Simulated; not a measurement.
# CaZnF₄: crystal structure

CaZnF₄ (space group I4₁/a, No. 88), with a = 5.256 Å and c = 10.984 Å. The picture shows the structure after relaxing cell and atoms with r²SCAN.

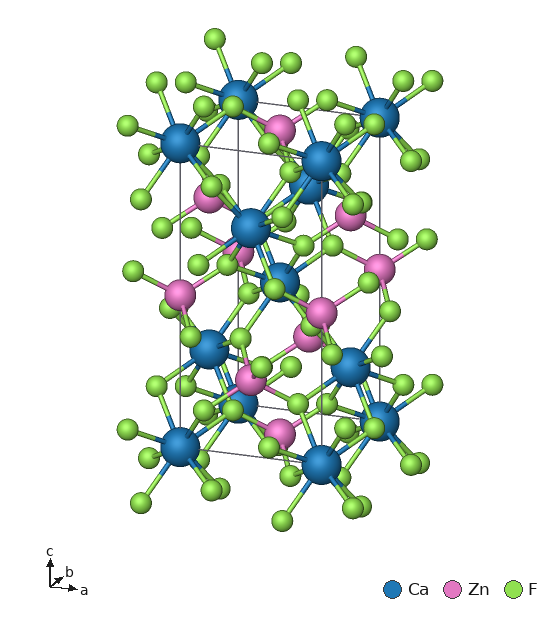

Thin lines mark the conventional cell. Atoms beyond the cell are drawn where they complete the neighbours of those inside.

**How many F atoms surround each Ca, and how far away?** Eight F, 2.32–2.37 Å away.

**How many F atoms surround each Zn, and how are they arranged?** Four F, at the corners of a distorted tetrahedron, 1.93 Å away.

**And seen from F: to which atoms is it bound?** To two Ca and one Zn.

The run (cell relaxation, r2SCAN, CaZnF4, 12 atoms, k-mesh 7×7×7, cutoff 500 eV) took 1.9 min on 1 thread of Intel Xeon Platinum 8488C (Sapphire Rapids), shared host.
